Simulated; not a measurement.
# YTlO2: single points about a listed cell

How do energy, forces, pressure and gap of YTlO2 change under moves of single atoms, random distortions, further strains and shifts, distortions that keep the symmetry? Each case is one self-consistent run.

Program: an electronic-structure code. Level of theory: DFT PBEsol, scalar-relativistic, plane waves, PAW. These are calculated values, not measurements.

## Step 1: The structure to begin with

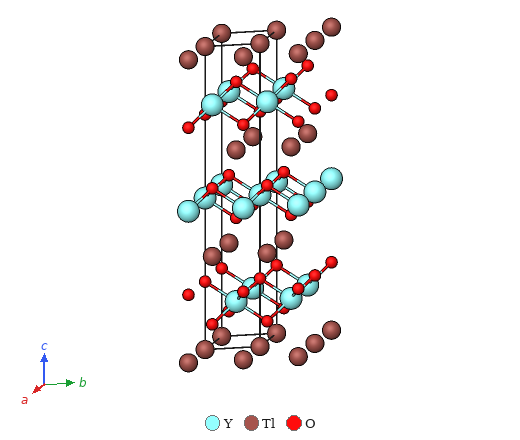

The starting structure, seen slightly off an axis (yttrium teal, thallium brown, oxygen red). 2×2×1 cells are drawn. Atoms on the faces are drawn again on the opposite ones. The cell drawn here is the conventional one.

Coordinates:

```cif
data_structure
_symmetry_space_group_name_H-M 'R-3m:H'
_symmetry_Int_Tables_number 166
_cell_length_a 3.5125
_cell_length_b 3.5125
_cell_length_c 19.5017
_cell_angle_alpha 90.000
_cell_angle_beta 90.000
_cell_angle_gamma 120.000
_cell_volume 208.37
loop_
_atom_site_label
_atom_site_type_symbol
_atom_site_symmetry_multiplicity
_atom_site_Wyckoff_symbol
_atom_site_fract_x
_atom_site_fract_y
_atom_site_fract_z
_atom_site_occupancy
Y1 Y 3 b 0.66667 0.33333 0.83333 1
Tl1 Tl 3 a 0.00000 0.00000 0.00000 1
O1 O 6 c 0.00000 0.00000 0.77568 1
```

The structure comes from the Materials Project (structure only).

## Step 2: A change within a subgroup

What differs from the listed cell: strain xx, yy, zz, yz, xz, xy = +2.4, +3.7, +4.1, -0.1, -0.1, +0.6 %; atoms moved by 0.06 Å root mean square, at most 0.08 Å.

input.yaml reads:

```yaml
crystal:
  lattice:
    - [1.7955842476, 1.0558761147, 6.7654860983]
    - [-1.8014930226, 1.0341339745, 6.7704737944]
    - [-0.0217836332, -2.1091217512, 6.7709609901]
  atoms:
    - { symbol: "Y", position: [0.5, 0.5, 0.5] }
    - { symbol: Tl, position: [0.0, 0.0, 0.0] }
    - { symbol: O, position: [0.7857575789, 0.747737803, 0.790152467] }
    - { symbol: O, position: [0.2142424211, 0.252262197, 0.209847533] }
basis:
  ecutwfc: 420
kpoints:
  mp_grid: { grid: [9, 9, 9] }
hamiltonian:
  xc: pbesol
scf:
  occupations: { method: gaussian, width: 0.02 }
output:
  forces: true
  stress: true
  eigenvalues: true
```

The program printed (excerpt; [...] marks lines left out):

```text
Warning: RAYON_NUM_THREADS=1 ignored (pool sized by the plan → 1); use --threads N
[...]
Pseudopotentials: kind: paw
Pseudopotential: Y, paw, valence charge 11, recommended cutoff 420 eV (normal), Y.paw
Pseudopotential: Tl, paw, valence charge 13, recommended cutoff 420 eV (normal), Tl.paw
Pseudopotential: O, paw, valence charge 6, recommended cutoff 420 eV (normal), O.paw
Functional definition: PBEsol
[...]
Crystal: 4 atoms, lattice volume = 76.795 Å³
Basis set: ecut = 420 eV, 1477 PW (Γ), FFT grids on a1−a2, a2−a3, a1, exchange–correlation on 50×50×96 points (8 copies of the dense FFT grid, shifted against one another)
Bands: 22, of which v1, the nominal top of the filled ones, is band 18 counted from 1 (17 counted from 0)
Symmetry: 2 space group operations
Space group: P-1 (ITA 2), of the structure as read, at distance tolerance 4.3e-5 Å
k-points: 365 of 729
[...]
SCF iter   1: F=—  HF=-16216.445619 eV  |F-HF|=—  |Δ(HF+E_count)|=         —  Δρ=1.56e-2  dr2=1.85e-1  ethr=1.77e-3  ⟨swp⟩=6.0  Hψ=34917  notcnv=0
[...]
SCF iter   6: F=-16216.408066 eV  HF=-16216.408066 eV  |F-HF|=9.59e-9  |Δ(HF+E_count)|=   5.57e-7  Δρ=4.00e-6  dr2=1.51e-8  ethr=2.78e-10  ⟨swp⟩=5.0  Hψ=34399  notcnv=0
[...]
SCF converged after 6 iterations
Free energy (F): -16216.408066 eV
[...]
E sigma→0 (E₀):  -16216.408066 eV
Fermi energy:    8.111687 eV
[...]
--- Forces (eV/Å), atoms counted from 1 ---
  atom   1  Y      0.00000000     0.00000000     0.00000000
  atom   2  Tl     0.00000000     0.00000000     0.00000000
  atom   3  O     -0.26985118     0.18283591     0.92011057
  atom   4  O      0.26985118    -0.18283591    -0.92011057
[...]
--- Stress (GPa, compression-positive) ---
      -11.618547      -0.823895       1.275265
       -0.823895     -13.139813      -0.852165
        1.275265      -0.852165     -11.579553
  P = ⅓ Tr σ = -12.1126 GPa (-121.126 kbar)
--- Band table (eV; the first three rows and the last of 365) ---
  k-point 0: bands = ["-33.3207", "-13.6230", "-13.1148", "-13.0835", "-8.5762", "-7.7695", "-2.9715", "-2.9429", "-2.9294", "-2.6623", "-2.6477", "0.9570", "5.1614", "5.3277", "5.5644", "5.8036", "6.6616", "6.7046", "11.1295", "12.2590", "12.5280", "12.6342"]
[...]
```

Wall time 22 s (1 thread of an Arm CPU, shared host); peak memory 0.68 GiB.

## Step 3: A random distortion, cell strained

Against the listed cell: strain xx, yy, zz, yz, xz, xy = +3.6, +0.9, -1.5, -0.4, -3.0, -1.2 %; atoms moved by 0.15 Å root mean square, at most 0.18 Å.

input.yaml reads:

```yaml
crystal:
  lattice:
    - [1.612362119, 0.9757287616, 6.3488188365]
    - [-2.0265485743, 1.0175621848, 6.4541926983]
    - [-0.1708644205, -2.0718827807, 6.4137645493]
  atoms:
    - { symbol: "Y", position: [0.4692634105, 0.4700491841, 0.5568046662] }
    - { symbol: Tl, position: [0.0192502502, 0.0245513751, -0.0421894578] }
    - { symbol: O, position: [0.8150047585, 0.7644020766, 0.7369400187] }
    - { symbol: O, position: [0.1964782211, 0.2409996984, 0.2484442601] }
basis:
  ecutwfc: 420
kpoints:
  mp_grid: { grid: [9, 9, 9] }
hamiltonian:
  xc: pbesol
scf:
  occupations: { method: gaussian, width: 0.02 }
output:
  forces: true
  stress: true
  eigenvalues: true
```

The program printed (excerpt; [...] marks lines left out):

```text
Warning: RAYON_NUM_THREADS=1 ignored (pool sized by the plan → 1); use --threads N
[...]
[... 5 set-up lines as earlier in the session ...]
[...]
Crystal: 4 atoms, lattice volume = 71.451 Å³
Basis set: ecut = 420 eV, 1377 PW (Γ), FFT grids on a1−a3, a2−a3, a1, exchange–correlation on 48×50×90 points (8 copies of the dense FFT grid, shifted against one another)
Bands: 22, of which v1, the nominal top of the filled ones, is band 18 counted from 1 (17 counted from 0)
Symmetry: 1 space group operations
Space group: P1 (ITA 1), of the structure as read, at distance tolerance 4.1e-5 Å
k-points: 365 of 729 (time reversal used)
[...]
SCF iter   1: F=—  HF=-16216.465145 eV  |F-HF|=—  |Δ(HF+E_count)|=         —  Δρ=1.59e-2  dr2=1.73e-1  ethr=1.77e-3  ⟨swp⟩=6.0  Hψ=35776  notcnv=0
[...]
SCF iter   6: F=-16216.428349 eV  HF=-16216.428349 eV  |F-HF|=1.59e-8  |Δ(HF+E_count)|=   3.99e-7  Δρ=9.18e-6  dr2=4.83e-8  ethr=2.78e-10  ⟨swp⟩=5.0  Hψ=33437  notcnv=0
[...]
SCF converged after 6 iterations
Free energy (F): -16216.428349 eV
[...]
E sigma→0 (E₀):  -16216.428349 eV
Fermi energy:    9.297748 eV
[...]
--- Forces (eV/Å), atoms counted from 1 ---
  atom   1  Y      0.61531739     0.41528706     0.66026561
  atom   2  Tl     0.01296683    -0.05966355    -0.20273860
  atom   3  O     -1.07021999    -0.65281664     0.52710574
  atom   4  O      0.44190169     0.29718612    -0.98465801
[...]
--- Stress (GPa, compression-positive) ---
       -8.498584       1.146398       4.539716
        1.146398      -6.817699       2.224693
        4.539716       2.224693      -4.144669
  P = ⅓ Tr σ = -6.4870 GPa (-64.870 kbar)
--- Band table (eV; the first three rows and the last of 365) ---
[... band rows left out ...]
[...]
```

It took 39 s on 1 thread of an Arm CPU, shared host; peak memory 0.75 GiB.

## Step 4: One atom moved

Against the listed cell: atom 3 (O) moved by 0.09 Å.

input.yaml reads:

```yaml
crystal:
  lattice:
    - [1.7562310296, 1.0139604577, 6.5005652869]
    - [-1.7562310296, 1.0139604577, 6.5005652869]
    - [0.0, -2.0279209154, 6.5005652869]
  atoms:
    - { symbol: "Y", position: [0.5, 0.5, 0.5] }
    - { symbol: Tl, position: [0.0, 0.0, 0.0] }
    - { symbol: O, position: [0.7893808422, 0.7457817947, 0.7890219968] }
    - { symbol: O, position: [0.224317, 0.224317, 0.224317] }
basis:
  ecutwfc: 420
kpoints:
  mp_grid: { grid: [9, 9, 9] }
hamiltonian:
  xc: pbesol
scf:
  occupations: { method: gaussian, width: 0.02 }
output:
  forces: true
  stress: true
  eigenvalues: true
```

The program printed (excerpt; [...] marks lines left out):

```text
Warning: RAYON_NUM_THREADS=1 ignored (pool sized by the plan → 1); use --threads N
[...]
[... 5 set-up lines as earlier in the session ...]
[...]
Crystal: 4 atoms, lattice volume = 69.455 Å³
Basis set: ecut = 420 eV, 1329 PW (Γ), FFT grids on a1−a3, a2−a3, a3, exchange–correlation on 48×48×96 points (8 copies of the dense FFT grid, shifted against one another)
Bands: 22, of which v1, the nominal top of the filled ones, is band 18 counted from 1 (17 counted from 0)
[... 2 set-up lines as earlier in the session ...]
k-points: 365 of 729 (time reversal used)
[...]
SCF iter   1: F=—  HF=-16216.894855 eV  |F-HF|=—  |Δ(HF+E_count)|=         —  Δρ=1.56e-2  dr2=1.58e-1  ethr=1.77e-3  ⟨swp⟩=6.0  Hψ=35966  notcnv=0
[...]
SCF iter   6: F=-16216.859958 eV  HF=-16216.859958 eV  |F-HF|=4.15e-9  |Δ(HF+E_count)|=   4.09e-7  Δρ=5.82e-6  dr2=2.18e-8  ethr=2.78e-10  ⟨swp⟩=5.1  Hψ=34321  notcnv=0
[...]
SCF converged after 6 iterations
Free energy (F): -16216.859958 eV
[...]
E sigma→0 (E₀):  -16216.859958 eV
Fermi energy:    9.398683 eV
[...]
--- Forces (eV/Å), atoms counted from 1 ---
  atom   1  Y      0.12349803    -0.06927603    -0.01334807
  atom   2  Tl     0.00024184    -0.00014187     0.02413640
  atom   3  O     -0.27991399     0.15808472     0.33638415
  atom   4  O      0.15617722    -0.08866847    -0.34716368
[...]
--- Stress (GPa, compression-positive) ---
       -5.417497       0.130587       0.976706
        0.130587      -5.272126      -0.552118
        0.976706      -0.552118      -4.706520
  P = ⅓ Tr σ = -5.1320 GPa (-51.320 kbar)
--- Band table (eV; the first three rows and the last of 365) ---
[... band rows left out ...]
[...]
```

Wall time 36 s (1 thread of an Arm CPU, shared host); peak memory 0.74 GiB.

## Step 5: A distortion that keeps the symmetry

Against the listed cell: strain xx, yy, zz, yz, xz, xy = -1.5, -1.5, +1.5, +0.0, +0.0, +0.0 %; atoms moved by 0.06 Å root mean square, at most 0.08 Å.

input.yaml reads:

```yaml
crystal:
  lattice:
    - [1.7293606948, 0.9984468627, 6.5961235966]
    - [-1.7293606948, 0.9984468627, 6.5961235966]
    - [0.0, -1.9968937254, 6.5961235966]
  atoms:
    - { symbol: "Y", position: [0.5, 0.5, 0.5] }
    - { symbol: Tl, position: [0.0, 0.0, 0.0] }
    - { symbol: O, position: [0.7800340479, 0.7800340479, 0.7800340479] }
    - { symbol: O, position: [0.2199659521, 0.2199659521, 0.2199659521] }
basis:
  ecutwfc: 420
kpoints:
  mp_grid: { grid: [9, 9, 9] }
hamiltonian:
  xc: pbesol
scf:
  occupations: { method: gaussian, width: 0.02 }
output:
  forces: true
  stress: true
  eigenvalues: true
```

The program printed (excerpt; [...] marks lines left out):

```text
Warning: RAYON_NUM_THREADS=1 ignored (pool sized by the plan → 1); use --threads N
[...]
[... 5 set-up lines as earlier in the session ...]
[...]
Crystal: 4 atoms, lattice volume = 68.336 Å³
Basis set: ecut = 420 eV, 1325 PW (Γ), FFT grids on a1−a3, a2−a3, a3, exchange–correlation on 48×48×96 points (8 copies of the dense FFT grid, shifted against one another)
Bands: 22, of which v1, the nominal top of the filled ones, is band 18 counted from 1 (17 counted from 0)
Symmetry: 12 space group operations
Space group: R-3m (ITA 166), of the structure as read, at distance tolerance 4.1e-5 Å
k-points: 85 of 729
[...]
SCF iter   1: F=—  HF=-16216.876857 eV  |F-HF|=—  |Δ(HF+E_count)|=         —  Δρ=1.50e-2  dr2=1.40e-1  ethr=1.77e-3  ⟨swp⟩=6.0  Hψ=8588  notcnv=0
[...]
SCF iter   6: F=-16216.845241 eV  HF=-16216.845241 eV  |F-HF|=1.58e-9  |Δ(HF+E_count)|=   7.01e-8  Δρ=5.15e-6  dr2=6.96e-9  ethr=2.78e-10  ⟨swp⟩=5.0  Hψ=7363  notcnv=0
[...]
SCF converged after 6 iterations
Free energy (F): -16216.845241 eV
[...]
E sigma→0 (E₀):  -16216.845241 eV
Fermi energy:    9.238239 eV
[...]
--- Forces (eV/Å), atoms counted from 1 ---
  atom   1  Y     -0.00000000     0.00000000     0.00000000
  atom   2  Tl     0.00000000     0.00000000     0.00000000
  atom   3  O      0.00000000     0.00000000    -0.82983671
  atom   4  O      0.00000000    -0.00000000     0.82983671
[...]
--- Stress (GPa, compression-positive) ---
        0.576822       0.000000       0.000000
        0.000000       0.576822       0.000000
        0.000000       0.000000      -2.481240
  P = ⅓ Tr σ = -0.4425 GPa (-4.425 kbar)
--- Band table (eV; the first three rows and the last of 85) ---
[... band rows left out ...]
[...]
```

Run time: 4.5 s. Hardware: 1 thread of an Arm CPU, shared host; peak memory 0.4 GiB.

## Step 6: Results

```
step                                  case  energy (meV/atom)  pressure (GPa)  largest force (eV/Å)  gap on the mesh (eV)
   2            a change within a subgroup               +0.0           -12.1                  0.98                  1.53
   3    a random distortion, cell strained               -5.1            -6.5                  1.36                  1.84
   4                        one atom moved             -113.0            -5.1                  0.47                  1.63
   5  a distortion that keeps the symmetry             -109.3            -0.4                  0.83                  1.32
```

Energies are counted from step 2, with the smearing taken to zero. 

In words: Among the distorted cells of the listed formula and level the largest force, 1.36 eV/Å, acts on O3 in step 3. The pressure is -0.4 GPa in the smallest cell and -12.1 GPa in the largest; between them shape and moved atoms count too. Among the distorted cells of the listed formula and level the gap runs from 1.32 eV to 1.84 eV. Spin-orbit coupling is left out, which matters for the bands of Tl.

The gaps are Kohn-Sham values of a semilocal functional, not quasiparticle or optical gaps. Such gaps usually fall short of the measured ones; spin-orbit coupling, left out here, narrows gaps with Tl, so the two errors partly cancel.
